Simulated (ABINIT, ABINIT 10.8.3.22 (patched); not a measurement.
**NbAgO3 (Pm-3m): G0W0 on several meshes in ABINIT**

How does the mesh move the gap of NbAgO3 (Pm-3m)?

Calculated with ABINIT 10.8.3.22 (patched build); LDA and many-body steps on it, plane waves.

### Step 1. The structure

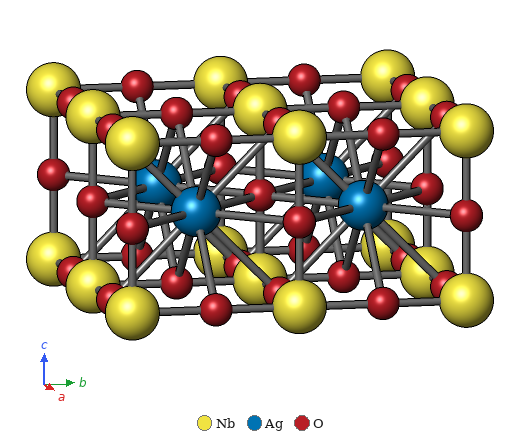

The starting structure, seen slightly off an axis (niobium yellow, silver blue, oxygen red). 2×2×1 cells are drawn. Some periodic images of atoms are drawn too.

The cell and positions are those that the Materials Project relaxed with its own functionals (PBE, PBE+U or r2SCAN), kept fixed.

### Step 2. Empty states on the mesh, 2×2×2 mesh, 142 bands

This step: ABINIT 10.8.3.22 (patched build); DFT, LDA, plane waves, norm-conserving pseudopotentials.

The sums over transitions need many empty states on a uniform mesh; this step solves for them.

File run.abi:

```
acell 3*1.0 Angstrom
rprim 
  4.023986000000 0.000000000000 0.000000000000
  0.000000000000 4.023986000000 0.000000000000
  0.000000000000 0.000000000000 4.023986000000
ntypat 3
znucl 41 47 8
natom 5
typat 1 2 3 3 3
xred 
  0.000000000000 0.000000000000 0.000000000000
  0.500000000000 0.500000000000 0.500000000000
  0.500000000000 0.000000000000 0.000000000000
  0.000000000000 0.500000000000 0.000000000000
  0.000000000000 0.000000000000 0.500000000000
pp_dirpath "pseudos"
pseudos "Nb.upf, Ag.upf, O.upf"
ecut 39
ngkpt 2 2 2
nshiftk 1
shiftk 0 0 0
kptopt 1
chksymbreak 0
iscf -2
irdden 1
istwfk *1
nband 142
nbdbuf 12
tolwfr 1e-09
nstep 60
prtvol 0
indata_prefix "in"
outdata_prefix "out"
tmpdata_prefix "tmp"
```

Command:

```console
> abinit run.abi > log
```

Numbers of over 12 decimals in the logs are rounded to 6 here.

Log:

```text
.Version 10.8.3.22 of ABINIT. v10.8.2 released Aug 2026.

 Symmetries : space group Pm -3 m (#221); Bravais cP (primitive cubic)
[... echo of the input left out ...]
== DATASET  1 ==================================================================
-   mpi_nproc: 1, omp_nthreads: -1 (-1 if OMP is not activated)

--- !DatasetInfo
iteration_state: {dtset: 1, }
dimensions: {natom: 5, nkpt: 4, mband: 142, nsppol: 1, nspinor: 1, nspden: 1, mpw: 5137, }
cutoff_energies: {ecut:  39.0, pawecutdg:  -1.0, }
[...]
2.77790    2.81049    2.81049    2.82939    2.82939    2.82939    2.87855    2.87855
   2.87855    2.89746    2.89746    2.89746    2.97889    2.97889    2.97889    2.99970
   3.00274    3.00276    3.05434    3.05434    3.05882    3.06138
 prteigrs : prtvol=0 or 1, do not print more k-points.

== END DATASET(S) ==============================================================
================================================================================

 -outvars: echo values of variables after computation  --------
            nband         142
             nkpt           4
          spgroup         221
 [... the other variables as echoed above ...]

 Calculation completed.
```

It took 97 s on 1 MPI rank of Arm Neoverse V1, shared host; peak memory 0.11 GiB.

This step gave:

```yaml
gap: 1.309 eV
k_of_the_valence_top: 0.5, 0.5, 0
k_of_the_conduction_bottom: 0.5, 0, 0
least_direct_gap: 1.513 eV
k_points_computed: 4
lowest_point_of_the_top_converged_band_above_the_valence_top: 70.6544 eV
```

On this mesh the gap is 1.309 eV.

The density comes from a self-consistent run that is not shown.

### Step 3. Screening, 2×2×2 mesh, 68 bands, screening to 114.3 eV

The RPA dielectric matrix is built and inverted for each q.

This step: RPA screening on LDA, plane waves, norm-conserving pseudopotentials.

Changes to run.abi since step 2:

```diff
@@ -23,10 +23,11 @@
 chksymbreak 0
-iscf -2
-irdden 1
 istwfk *1
-nband 142
-nbdbuf 12
-tolwfr 1e-09
-nstep 60
-prtvol 0
+occopt 1
+irdwfk 1
+optdriver 3
+nband 68
+ecuteps 4.2
+inclvkb 2
+awtr 1
+symchi 1
 indata_prefix "in"
```

Command:

```console
> abinit run.abi > log
```

Log:

```text
.Version 10.8.3.22 of ABINIT. v10.8.2 released Aug 2026.

 Symmetries : space group Pm -3 m (#221); Bravais cP (primitive cubic)
[... echo of the input left out ...]
== DATASET  1 ==================================================================
-   mpi_nproc: 1, omp_nthreads: -1 (-1 if OMP is not activated)

--- !DatasetInfo
iteration_state: {dtset: 1, }
dimensions: {natom: 5, nkpt: 4, mband: 68, nsppol: 1, nspinor: 1, nspden: 1, mpw: 5137, }
cutoff_energies: {ecut:  39.0, pawecutdg:  -1.0, }
electrons: {nelect:   5.00000000E+01, charge:   0.00000000E+00, occopt:   1.00000000E+00, tsmear:   1.00000000E-02, }

 SCREENING: Calculation of the susceptibility and dielectric matrices

 Based on a program developped by R.W. Godby, V. Olevano, G. Onida, and L. Reining.
 Incorporated in ABINIT by V. Olevano, G.-M. Rignanese, and M. Torrent.
.Using double precision arithmetic ; gwpc =  8

[... cell and pseudopotentials left out ...]
--------------------------------------------------------------------------------

 ==== K-mesh for the wavefunctions ====
 Number of points in the irreducible wedge :     4
[... list of points left out ...]
 Together with 48 symmetry operations and time-reversal symmetry
 yields     8 points in the full Brillouin Zone.

 ==== Q-mesh for the screening function ====
 Number of points in the irreducible wedge :     4
[... list of points left out ...]
 Together with 48 symmetry operations and time-reversal symmetry
 yields     8 points in the full Brillouin Zone.

 setmesh: FFT mesh size selected  =    30x   30x   30
          total number of points  =        27000

 vcoul_init : cutoff-mode = AUXILIARY_FUNCTION
 q-points for optical limit:   1
     1)      0.000010    0.000020    0.000030

- screening: taking advantage of time-reversal symmetry
- Maximum band index for partially occupied states nbvw = 25
- Remaining bands to be divided among processors   nbcw = 43
- Number of bands treated by each node ~43

 Number of electrons calculated from density =   50.0000; Expected =   50.0000
 average of density, n =  0.113711
 r_s =    1.2805
 omega_plasma =   32.5280 [eV]

 calculating chi0 at frequencies [eV] :
  1    0.000000E+00    0.000000E+00
  2    0.000000E+00    3.252802E+01

--------------------------------------------------------------------------------
  q-point number  1        q = ( 0.000000, 0.000000, 0.000000) [r.l.u.]
--------------------------------------------------------------------------------
[... chi0 elements left out ...]
 For q-point:  0.000010 0.000020 0.000030
  dielectric constant =  18.3047
  dielectric constant without local fields =  19.2326

  Average fulfillment of the sum rule on Im[epsilon] for q-point    1 :     35.82  [%]
[... wings left out ...]
  q-point number  2        q = ( 0.500000, 0.000000, 0.000000) [r.l.u.]
--------------------------------------------------------------------------------
[... chi0 elements left out ...]
  Average fulfillment of the sum rule on Im[epsilon] for q-point    2 :     45.81  [%]

 [... 2 further q-points ...]
```

Wall time 24 s (1 MPI rank); peak memory 0.23 GiB.

Numbers from this step:

| Property | Result |
| --- | --- |
| ε∞ with local fields, on this mesh, along the program's q direction | 18.30 |
| the same without local fields | 19.23 |
| plasma frequency | 32.53 eV |
| plane waves in the screening matrix | 179 |

Local fields lower ε∞ by 5 %. On a Γ-centred mesh this coarse the value itself is usually too large, while a short band sum pulls it down.

### Step 4. 2×2×2

The self-energy is evaluated for the states that the input lists, and the levels follow from it, in one-shot runs by the linearised quasiparticle equation.

This step: G0W0 on LDA, plane waves, norm-conserving pseudopotentials.

Changes to run.abi since step 3:

```diff
@@ -26,8 +26,19 @@
 irdwfk 1
-optdriver 3
+optdriver 4
 nband 68
+gwcalctyp 0
+ecutsigx 39
+symsigma 1
+nkptgw 3
+kptgw 
+  0.5000000000 0.5000000000 0.0000000000
+  0.5000000000 0.0000000000 0.0000000000
+  0.0000000000 0.0000000000 0.0000000000
+bdgw 
+  23 27
+  24 28
+  23 28
 ecuteps 4.2
-inclvkb 2
-awtr 1
-symchi 1
+irdscr 1
+ppmodel 1
 indata_prefix "in"
```

Command:

```console
> abinit run.abi > log
```

Log:

```text
.Version 10.8.3.22 of ABINIT. v10.8.2 released Aug 2026.

 Symmetries : space group Pm -3 m (#221); Bravais cP (primitive cubic)
[... echo of the input left out ...]
== DATASET  1 ==================================================================
-   mpi_nproc: 1, omp_nthreads: -1 (-1 if OMP is not activated)

--- !DatasetInfo
iteration_state: {dtset: 1, }
dimensions: {natom: 5, nkpt: 4, mband: 68, nsppol: 1, nspinor: 1, nspden: 1, mpw: 5137, }
cutoff_energies: {ecut:  39.0, pawecutdg:  -1.0, }
electrons: {nelect:   5.00000000E+01, charge:   0.00000000E+00, occopt:   1.00000000E+00, tsmear:   1.00000000E-02, }

 SIGMA: Calculation of the GW corrections

 Based on a program developped by R.W. Godby, V. Olevano, G. Onida, and L. Reining.
 Incorporated in ABINIT by V. Olevano, G.-M. Rignanese, and M. Torrent.
.Using double precision arithmetic ; gwpc =  8

[... cell and pseudopotentials left out ...]
--------------------------------------------------------------------------------

 ==== K-mesh for the wavefunctions ====
 Number of points in the irreducible wedge :     4
[... list of points left out ...]
 Together with 48 symmetry operations and time-reversal symmetry
 yields     8 points in the full Brillouin Zone.

 ==== Q-mesh for screening function ====
 Number of points in the irreducible wedge :     4
[... list of points left out ...]
 Together with 48 symmetry operations and time-reversal symmetry
 yields     8 points in the full Brillouin Zone.

 vcoul_init : cutoff-mode = AUXILIARY_FUNCTION
 q-points for optical limit:   1
     1)      0.000010    0.000020    0.000030
 setmesh: FFT mesh size selected  =    45x   45x   45
          total number of points  =        91125

 Number of electrons calculated from density =   50.0000; Expected =   50.0000
 average of density, n =  0.113711
 r_s =    1.2805
 omega_plasma =   32.5280 [eV]

 === KS Band Gaps ===
  >>>> For spin  1
   Minimum direct gap =   1.5134 [eV], located at k-point      :   0.5000  0.0000  0.0000
   Fundamental gap    =   1.3087 [eV], Top of valence bands at :   0.5000  0.5000  0.0000
                                       Bottom of conduction at :   0.5000  0.0000  0.0000
 SIGMA fundamental parameters:
 PLASMON POLE MODEL  1
 number of plane-waves for SigmaX                 5137
 number of plane-waves for SigmaC and W            179
 number of plane-waves for wavefunctions          5137
 number of bands                                    68
 number of independent spin polarizations            1
 number of spinorial components                      1
 number of k-points in IBZ                           4
 number of q-points in IBZ                           4
 number of symmetry operations                      48
 number of k-points in BZ                            8
 number of q-points in BZ                            8
 number of frequencies for dSigma/dE                 9
 frequency step for dSigma/dE [eV]                0.25
 number of omega for Sigma on real axis              0
 max omega for Sigma on real axis  [eV]           0.00
 zcut for avoiding poles [eV]                     0.10

 EPSILON^-1 parameters (SCR file):
 dimension of the eps^-1 matrix on file            179
 dimension of the eps^-1 matrix used               179
 number of plane-waves for wavefunctions          5137
 number of bands                                    68
 number of q-points in IBZ                           4
 number of frequencies                               2
 number of real frequencies                          1
 number of imag frequencies                          1

 matrix elements of self-energy operator (all in [eV])

 Perturbative Calculation

--- !SelfEnergy_ee
iteration_state: {dtset: 1, }
kpoint     : [   0.500,    0.500,    0.000, ]
spin       : 1
KS_gap     :    3.797
QP_gap     :    5.032
Delta_QP_KS:    1.235
data: !SigmaeeData |
     Band     E0 <VxcDFT>   SigX SigC(E0)      Z dSigC/dE  Sig(E)    E-E0       E
       23   5.202 -23.628 -29.334   5.631   0.787  -0.271 -23.688  -0.059   5.143
       24   5.202 -23.628 -29.334   5.631   0.787  -0.271 -23.688  -0.059   5.143
       25   5.828 -21.234 -26.089   5.436   0.765  -0.308 -20.790   0.445   6.272
       26   9.625 -18.661 -12.514  -3.997   0.781  -0.281 -16.982   1.680  11.304
       27   9.625 -18.661 -12.514  -3.997   0.781  -0.281 -16.982   1.680  11.304

--- !SelfEnergy_ee
iteration_state: {dtset: 1, }
kpoint     : [   0.500,    0.000,    0.000, ]
spin       : 1
KS_gap     :    1.513
QP_gap     :    2.928
Delta_QP_KS:    1.414
data: !SigmaeeData |
     Band     E0 <VxcDFT>   SigX SigC(E0)      Z dSigC/dE  Sig(E)    E-E0       E
       24   5.623 -22.855 -28.360   5.689   0.777  -0.287 -22.712   0.143   5.766
[...]
--- !SelfEnergy_ee
iteration_state: {dtset: 1, }
kpoint     : [   0.000,    0.000,    0.000, ]
spin       : 1
KS_gap     :    2.559
QP_gap     :    3.641
Delta_QP_KS:    1.081
data: !SigmaeeData |
     Band     E0 <VxcDFT>   SigX SigC(E0)      Z dSigC/dE  Sig(E)    E-E0       E
[...]
26   7.287 -16.852 -10.956  -4.048   0.808  -0.238 -15.359   1.493   8.780
       27   7.287 -16.852 -10.956  -4.048   0.808  -0.238 -15.359   1.493   8.780
       28   7.287 -16.852 -10.956  -4.048   0.808  -0.238 -15.359   1.493   8.780

== END DATASET(S) ==============================================================
================================================================================

 -outvars: echo values of variables after computation  --------
           etotal      0.0000000000E+00
            nband          68
             nkpt           4
          spgroup         221
 [... the other variables as echoed above ...]

 Calculation completed.
```

The job ended after 16 s (1 MPI rank; peak memory 0.28 GiB).

Numbers from this step:

```yaml
g0w0_gap_on_the_points_computed: 2.421 eV
starting_gap_on_the_mesh: 1.309 eV
k_of_the_valence_top: 0.5, 0.5, 0
k_of_the_conduction_bottom: 0.5, 0, 0
z_at_the_valence_top: 0.765
z_at_the_conduction_bottom: 0.809
least_direct_g0w0_gap_on_the_computed_points: 2.927 eV
```

The gap on the mesh goes from 1.31 eV to 2.42 eV, a correction of +1.11 eV.

### Step 5. Empty states on the mesh, 4×4×4 mesh, 74 bands

This step: DFT, LDA, plane waves, norm-conserving pseudopotentials.

Changes to run.abi since step 4:

```diff
@@ -18,3 +18,3 @@
 ecut 39
-ngkpt 2 2 2
+ngkpt 4 4 4
 nshiftk 1
@@ -23,22 +23,10 @@
 chksymbreak 0
+iscf -2
+irdden 1
 istwfk *1
-occopt 1
-irdwfk 1
-optdriver 4
-nband 68
-gwcalctyp 0
-ecutsigx 39
-symsigma 1
-nkptgw 3
-kptgw 
-  0.5000000000 0.5000000000 0.0000000000
-  0.5000000000 0.0000000000 0.0000000000
-  0.0000000000 0.0000000000 0.0000000000
-bdgw 
-  23 27
-  24 28
-  23 28
-ecuteps 4.2
-irdscr 1
-ppmodel 1
+nband 74
+nbdbuf 6
+tolwfr 1e-09
+nstep 60
+prtvol 0
 indata_prefix "in"
```

Command:

```console
> abinit run.abi > log
```

Log:

```text
.Version 10.8.3.22 of ABINIT. v10.8.2 released Aug 2026.

 Symmetries : space group Pm -3 m (#221); Bravais cP (primitive cubic)
[... echo of the input left out ...]
== DATASET  1 ==================================================================
-   mpi_nproc: 1, omp_nthreads: -1 (-1 if OMP is not activated)

--- !DatasetInfo
iteration_state: {dtset: 1, }
dimensions: {natom: 5, nkpt: 10, mband: 74, nsppol: 1, nspinor: 1, nspden: 1, mpw: 5137, }
cutoff_energies: {ecut:  39.0, pawecutdg:  -1.0, }
[...]
1.40846    1.40846    1.40846    1.51957    1.53404    1.53404    1.53404    1.53504
   1.53504    1.58735    1.58735    1.58735    1.60026    1.60201    1.72824    1.72824
   1.72824    1.80890
 prteigrs : prtvol=0 or 1, do not print more k-points.

== END DATASET(S) ==============================================================
================================================================================

 -outvars: echo values of variables after computation  --------
            nband          74
             nkpt          10
          spgroup         221
 [... the other variables as echoed above ...]

 Calculation completed.
```

It took 86 s on 1 MPI rank; peak memory 0.11 GiB.

This step gave:

```yaml
gap: 1.309 eV
k_of_the_valence_top: 0.5, 0.5, 0
k_of_the_conduction_bottom: 0.5, 0, 0
least_direct_gap: 1.513 eV
k_points_computed: 10
lowest_point_of_the_top_converged_band_above_the_valence_top: 37.37 eV
```

On this mesh the gap is 1.309 eV.

### Step 6. Screening, 4×4×4 mesh, 68 bands, screening to 114.3 eV

This step: RPA screening on LDA, plane waves, norm-conserving pseudopotentials.

Changes to run.abi since step 5:

```diff
@@ -23,10 +23,11 @@
 chksymbreak 0
-iscf -2
-irdden 1
 istwfk *1
-nband 74
-nbdbuf 6
-tolwfr 1e-09
-nstep 60
-prtvol 0
+occopt 1
+irdwfk 1
+optdriver 3
+nband 68
+ecuteps 4.2
+inclvkb 2
+awtr 1
+symchi 1
 indata_prefix "in"
```

Command:

```console
> abinit run.abi > log
```

Log:

```text
.Version 10.8.3.22 of ABINIT. v10.8.2 released Aug 2026.

 Symmetries : space group Pm -3 m (#221); Bravais cP (primitive cubic)
[... echo of the input left out ...]
== DATASET  1 ==================================================================
-   mpi_nproc: 1, omp_nthreads: -1 (-1 if OMP is not activated)

--- !DatasetInfo
iteration_state: {dtset: 1, }
dimensions: {natom: 5, nkpt: 10, mband: 68, nsppol: 1, nspinor: 1, nspden: 1, mpw: 5137, }
cutoff_energies: {ecut:  39.0, pawecutdg:  -1.0, }
electrons: {nelect:   5.00000000E+01, charge:   0.00000000E+00, occopt:   1.00000000E+00, tsmear:   1.00000000E-02, }

 SCREENING: Calculation of the susceptibility and dielectric matrices

 Based on a program developped by R.W. Godby, V. Olevano, G. Onida, and L. Reining.
 Incorporated in ABINIT by V. Olevano, G.-M. Rignanese, and M. Torrent.
.Using double precision arithmetic ; gwpc =  8

[... cell and pseudopotentials left out ...]
--------------------------------------------------------------------------------

 ==== K-mesh for the wavefunctions ====
 Number of points in the irreducible wedge :    10
[... list of points left out ...]
 Together with 48 symmetry operations and time-reversal symmetry
 yields    64 points in the full Brillouin Zone.

 ==== Q-mesh for the screening function ====
 Number of points in the irreducible wedge :    10
[... list of points left out ...]
 Together with 48 symmetry operations and time-reversal symmetry
 yields    64 points in the full Brillouin Zone.

 setmesh: FFT mesh size selected  =    30x   30x   30
          total number of points  =        27000

 vcoul_init : cutoff-mode = AUXILIARY_FUNCTION
 q-points for optical limit:   1
     1)      0.000010    0.000020    0.000030

- screening: taking advantage of time-reversal symmetry
- Maximum band index for partially occupied states nbvw = 25
- Remaining bands to be divided among processors   nbcw = 43
- Number of bands treated by each node ~43

 Number of electrons calculated from density =   50.0000; Expected =   50.0000
 average of density, n =  0.113711
 r_s =    1.2805
 omega_plasma =   32.5280 [eV]

 calculating chi0 at frequencies [eV] :
  1    0.000000E+00    0.000000E+00
  2    0.000000E+00    3.252802E+01

--------------------------------------------------------------------------------
  q-point number  1        q = ( 0.000000, 0.000000, 0.000000) [r.l.u.]
--------------------------------------------------------------------------------
[... chi0 elements left out ...]
 For q-point:  0.000010 0.000020 0.000030
  dielectric constant =   9.1215
  dielectric constant without local fields =   9.4853

  Average fulfillment of the sum rule on Im[epsilon] for q-point    1 :     36.14  [%]
[... wings left out ...]
  q-point number  2        q = ( 0.250000, 0.000000, 0.000000) [r.l.u.]
--------------------------------------------------------------------------------
[... chi0 elements left out ...]
  Average fulfillment of the sum rule on Im[epsilon] for q-point    2 :     52.80  [%]

 [... 8 further q-points ...]
```

It took 2.5 min on 1 MPI rank; peak memory 0.47 GiB.

This step gave:

* ε∞ with local fields, on this mesh, along the program's q direction: 9.121
* the same without local fields: 9.485
* plasma frequency: 32.53 eV
* plane waves in the screening matrix: 179

[end of part 1 of 2]

[Paths, hosts, dates, memory and timing lines, banners, echoed tables and standing remarks are left out of the program output.]

[Logs are printed without paths, hosts, clocks, repeated set-up lines and the standing remarks that a program may print on its own settings, such as how far it seeks lower states.]

[Runs of the session that timed out or met a known fault of the program may be left out.]

[Hosts, paths, dates, database ids (printed as entryN), source tags and the programs' standing remarks are cut or masked in the printed files.]

[G0W0 gaps are taken among the corrected bands and points alone; a level outside them can change the order at an edge.]

[Where the unnamed code stands beside ABINIT at settings called matched, ABINIT's density can come from a denser mesh and the files from another edition; pairs whose starting gaps differed by over 0.03 eV were left out, so agreement reads better than it is.]
